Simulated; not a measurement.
**Geometry relaxation, with input and output: BH₂SeO (charge +1)**

- system: BH₂SeO, charge +1
- method: RKS PBE0-D4/def2-TZVP

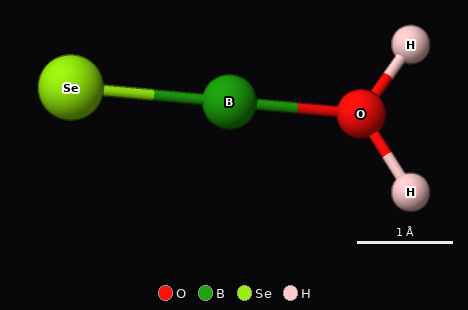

*The input geometry (ball-and-stick view, seen at a tilt).*

Bond lengths as drawn: B–O 1.43 Å, B–Se 1.72 Å and H–O 0.99 Å.

The input:
```yaml
crystal:
  periodic: [false, false, false]
  atoms:
    - {symbol: O, position_ang: [-0.376903, 0.470521, -0.359811]}
    - {symbol: B, position_ang: [0.391949, -0.489229, 0.374060]}
    - {symbol: Se, position_ang: [1.316729, -1.643613, 1.256749]}
    - {symbol: H, position_ang: [-0.281309, 1.448381, -0.231215]}
    - {symbol: H, position_ang: [-1.050465, 0.213942, -1.039786]}
basis:
  gaussian: {orbitals: def2-TZVP}
total_charge: 1
hamiltonian: {xc: pbe0, dispersion: d4}
relax: {f_tol: 0.005, max_steps: 200}
```

Machine: 2 threads of Arm Neoverse N1, 23 GiB of memory available, shared host.

Launched with:
```bash
dft run in.yaml --threads 2 --pin off --events-out ev --progress --plain --max-ram 4352MiB
```

Output:
```
Functional definition: PBE0
  name "PBE0"
  cite "Adamo & Barone, J. Chem. Phys. 110, 6158 (1999) doi:10.1063/1.478522"
  cite "Perdew, Burke & Ernzerhof, Phys. Rev. Lett. 77, 3865 (1996) doi:10.1103/PhysRevLett.77.3865"
  parent pbe
  parameter a = 0.25
  parameter kappa = 0.804
  parameter beta = 0.06672455060314922
  exchange = (1 - a)*pbe_x(kappa = kappa, mu = beta*pi^2/3) + a*exact_x
  correlation = pbe_c(beta = beta)
820 factors; their error is unknown
mean field evaluation 1: about -68078.3513 eV, gradient 7.4e1 eV
mean field evaluation 2: about -68066.5851 eV, gradient 1.0e2 eV
mean field evaluation 4: about -68086.8987 eV, gradient 1.0e1 eV
mean field evaluation 8: about -68087.5801 eV, gradient 4.5e-1 eV
mean field evaluation 16: about -68087.5803 eV, gradient 1.1e-5 eV
mean field -68087.58031052 eV, -2502.1724249920 hartree, gradient 1.1e-5 eV, S^2 0.000000; 0 other end points of the search recorded, 0 dependent functions left out
the calculation of the forces begins
reference -68087.58033423 eV, -2502.1724258634 hartree; 24, 24 occupied and 98, 98 virtual orbitals, 820 factors
relax step   1: F+E_penalty+E_count = -68087.63727571 eV  Δ(F+E_penalty+E_count) = +0.000e0 eV  max|allowed force component| = 6.309e-1 eV/Å  Δτ_max = 0.0000 Å  (29 SCF iters, accepted)
these checks for a lower state are left out or cut short: starts, cluster_reference, orbital_swaps, neighbouring_geometries, increment
820 factors; their error is unknown
mean field -68087.59945100 eV, -2502.1731283918 hartree, gradient 9.7e-6 eV, S^2 0.000000; 0 other end points of the search recorded, 0 dependent functions left out
the calculation of the forces begins
reference -68087.59947464 eV, -2502.1731292604 hartree; 24, 24 occupied and 98, 98 virtual orbitals, 820 factors
relax step   2: F+E_penalty+E_count = -68087.65666830 eV  Δ(F+E_penalty+E_count) = -1.939e-2 eV  max|allowed force component| = 1.852e-1 eV/Å  Δτ_max = 0.0192 Å  (34 SCF iters, accepted)
these checks for a lower state are left out or cut short: starts, cluster_reference, orbital_swaps, neighbouring_geometries, increment
820 factors; their error is unknown
mean field evaluation 32: about -68087.6015 eV, gradient 9.5e-6 eV
mean field -68087.60149417 eV, -2502.1732034769 hartree, gradient 9.5e-6 eV, S^2 0.000000; 0 other end points of the search recorded, 0 dependent functions left out
the calculation of the forces begins
reference -68087.60151777 eV, -2502.1732043442 hartree; 24, 24 occupied and 98, 98 virtual orbitals, 820 factors
relax step   3: F+E_penalty+E_count = -68087.65884144 eV  Δ(F+E_penalty+E_count) = -2.173e-3 eV  max|allowed force component| = 1.474e-2 eV/Å  Δτ_max = 0.0099 Å  (34 SCF iters, accepted)
these checks for a lower state are left out or cut short: starts, cluster_reference, orbital_swaps, neighbouring_geometries, increment
820 factors; their error is unknown
mean field -68087.60150405 eV, -2502.1732038400 hartree, gradient 9.5e-6 eV, S^2 0.000000; 0 other end points of the search recorded, 0 dependent functions left out
the calculation of the forces begins
reference -68087.60152766 eV, -2502.1732047074 hartree; 24, 24 occupied and 98, 98 virtual orbitals, 820 factors
relax step   4: F+E_penalty+E_count = -68087.65885201 eV  Δ(F+E_penalty+E_count) = -1.057e-5 eV  max|allowed force component| = 5.833e-3 eV/Å  Δτ_max = 0.0004 Å  (35 SCF iters, accepted)
these checks for a lower state are left out or cut short: starts, cluster_reference, orbital_swaps, neighbouring_geometries, increment
820 factors; their error is unknown
mean field -68087.60150278 eV, -2502.1732037933 hartree, gradient 9.5e-6 eV, S^2 0.000000; 0 other end points of the search recorded, 0 dependent functions left out
the calculation of the forces begins
reference -68087.60152638 eV, -2502.1732046607 hartree; 24, 24 occupied and 98, 98 virtual orbitals, 820 factors
relax step   5: F+E_penalty+E_count = -68087.65885196 eV  Δ(F+E_penalty+E_count) = +5.745e-8 eV  max|allowed force component| = 1.132e-2 eV/Å  Δτ_max = 0.0008 Å  (35 SCF iters, rejected (line search))
these checks for a lower state are left out or cut short: starts, cluster_reference, orbital_swaps, neighbouring_geometries, increment
820 factors; their error is unknown
mean field -68087.60150676 eV, -2502.1732039395 hartree, gradient 9.5e-6 eV, S^2 0.000000; 0 other end points of the search recorded, 0 dependent functions left out
the calculation of the forces begins
reference -68087.60153036 eV, -2502.1732048069 hartree; 24, 24 occupied and 98, 98 virtual orbitals, 820 factors
relax step   6: F+E_penalty+E_count = -68087.65885561 eV  Δ(F+E_penalty+E_count) = -3.594e-6 eV  max|allowed force component| = 9.445e-4 eV/Å  Δτ_max = 0.0004 Å  (35 SCF iters, accepted)
820 factors; their error is unknown
mean field evaluation 64: about -68087.6015 eV, gradient 9.5e-6 eV
```

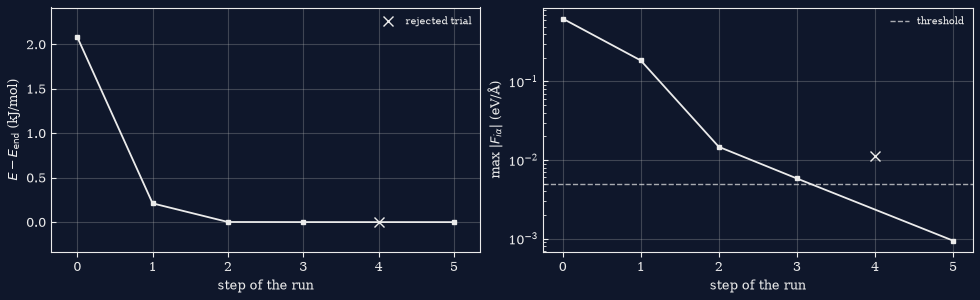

*Progress of the relaxation, step by step (the first geometry is step 0 here and step 1 in the log).*

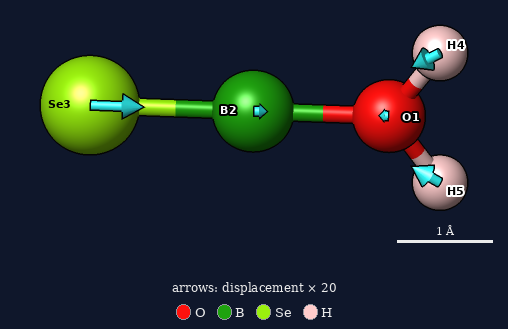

*The starting structure with the displacements as teal arrows, magnified 20 times (ball-and-stick view, seen at a tilt). The two geometries are laid on each other by the best rigid fit.*

The atom that moves furthest after the best rigid fit is Se3 (0.029 Å). By element the largest moves are Se 0.029 Å, H 0.019 Å, B 0.008 Å, O 0.006 Å. Among the contacts that change: B2–Se3 1.722 → 1.701 Å, O1–H4 0.991 → 0.977 Å, O1–B2 1.432 → 1.418 Å. Over 5 geometry steps the energy falls by 2.08 kJ/mol. Largest force component: 0.63 eV/Å at the start, 0.00094 eV/Å at the end. The line search rejected the trial step at point 4 (counted from 0) and went back. (Atoms are counted from 1 in the order of the input.)

```
mean field -68087.60150676 eV, -2502.1732039395 hartree, gradient 9.5e-6 eV, S^2 0.000000; 1 other end points of the search recorded, 0 dependent functions left out
the calculation of the forces begins
reference -68087.60153036 eV, -2502.1732048069 hartree; 24, 24 occupied and 98, 98 virtual orbitals, 820 factors
Total energy: -68087.65887921 eV, -2502.1753123382 hartree
Atom 0 at    -0.373826     0.466623    -0.356787 Å, force    -0.000138     0.000172    -0.000131 eV/Å
Atom 1 at     0.387620    -0.483844     0.369957 Å, force    -0.000177     0.000223    -0.000172 eV/Å
Atom 2 at     1.301041    -1.624012     1.241748 Å, force    -0.000218     0.000271    -0.000206 eV/Å
Atom 3 at    -0.277555     1.430269    -0.228132 Å, force     0.000648     0.000279     0.000655 eV/Å
Atom 4 at    -1.037280     0.210966    -1.026788 Å, force    -0.000115    -0.000944    -0.000146 eV/Å
Dipole moment:    -1.076495     1.343727    -1.027439 e Å
```

Trajectory as extended XYZ (Å, eV, eV/Å), 6 frames, from step=1 to step=6:
```
5
Properties=species:S:1:pos:R:3:forces:R:3 step=1 energy=-68087.63728
O    -0.3769    0.4705   -0.3598   -0.1407   0.1756  -0.1341
B     0.3919   -0.4892    0.3741    0.2052  -0.2562   0.1959
Se    1.3167   -1.6436    1.2567   -0.4577   0.5714  -0.4369
H    -0.2813    1.4484   -0.2312   -0.0436  -0.6309  -0.0650
H    -1.0505    0.2139   -1.0398    0.4368   0.1402   0.4401
5
Properties=species:S:1:pos:R:3:forces:R:3 step=2 energy=-68087.65667
O    -0.3749    0.4680   -0.3579   -0.0205   0.0255  -0.0194
B     0.3896   -0.4863    0.3718    0.0388  -0.0484   0.0370
Se    1.3064   -1.6308    1.2469   -0.1436   0.1792  -0.1371
H    -0.2797    1.4358   -0.2300   -0.0040  -0.1852  -0.0103
H    -1.0415    0.2132   -1.0308    0.1293   0.0288   0.1298
5
Properties=species:S:1:pos:R:3:forces:R:3 step=3 energy=-68087.65884
O    -0.3737    0.4665   -0.3567    0.0029  -0.0036   0.0027
B     0.3879   -0.4842    0.3702   -0.0118   0.0147  -0.0113
Se    1.3012   -1.6241    1.2418    0.0062  -0.0077   0.0059
H    -0.2781    1.4301   -0.2287    0.0075   0.0081   0.0077
H    -1.0372    0.2117   -1.0267   -0.0048  -0.0115  -0.0051
5
Properties=species:S:1:pos:R:3:forces:R:3 step=4 energy=-68087.65885
O    -0.3737    0.4665   -0.3567   -0.0041   0.0052  -0.0039
B     0.3877   -0.4840    0.3700   -0.0014   0.0017  -0.0013
Se    1.3011   -1.6241    1.2418    0.0008  -0.0010   0.0008
H    -0.2778    1.4302   -0.2284    0.0042   0.0000   0.0041
H    -1.0373    0.2114   -1.0268    0.0006  -0.0058   0.0004
5
Properties=species:S:1:pos:R:3:forces:R:3 step=5 energy=-68087.65885 accepted=F
O    -0.3740    0.4668   -0.3570    0.0091  -0.0113   0.0087
B     0.3876   -0.4838    0.3699   -0.0047   0.0058  -0.0045
Se    1.3010   -1.6239    1.2417    0.0011  -0.0013   0.0010
H    -0.2773    1.4303   -0.2278   -0.0033   0.0025  -0.0032
H    -1.0373    0.2106   -1.0268   -0.0022   0.0043  -0.0020
5
Properties=species:S:1:pos:R:3:forces:R:3 step=6 energy=-68087.65886
O    -0.3738    0.4666   -0.3568   -0.0001   0.0002  -0.0001
B     0.3876   -0.4838    0.3700   -0.0002   0.0002  -0.0002
Se    1.3010   -1.6240    1.2417   -0.0002   0.0003  -0.0002
H    -0.2776    1.4303   -0.2281    0.0006   0.0003   0.0007
H    -1.0373    0.2110   -1.0268   -0.0001  -0.0009  -0.0001
```

Results in brief:

```tsv
quantity	value
outcome	converged
total energy	−68087.6589 eV
mean-field energy	−68087.6015 eV
dispersion energy	−0.0573 eV
SCF solution under orbital rotations	stable
largest force (length of the vector) at the end	0.001 eV/Å
wall time	24 s (CPU time 45 s)
peak memory	0.21 GiB
```
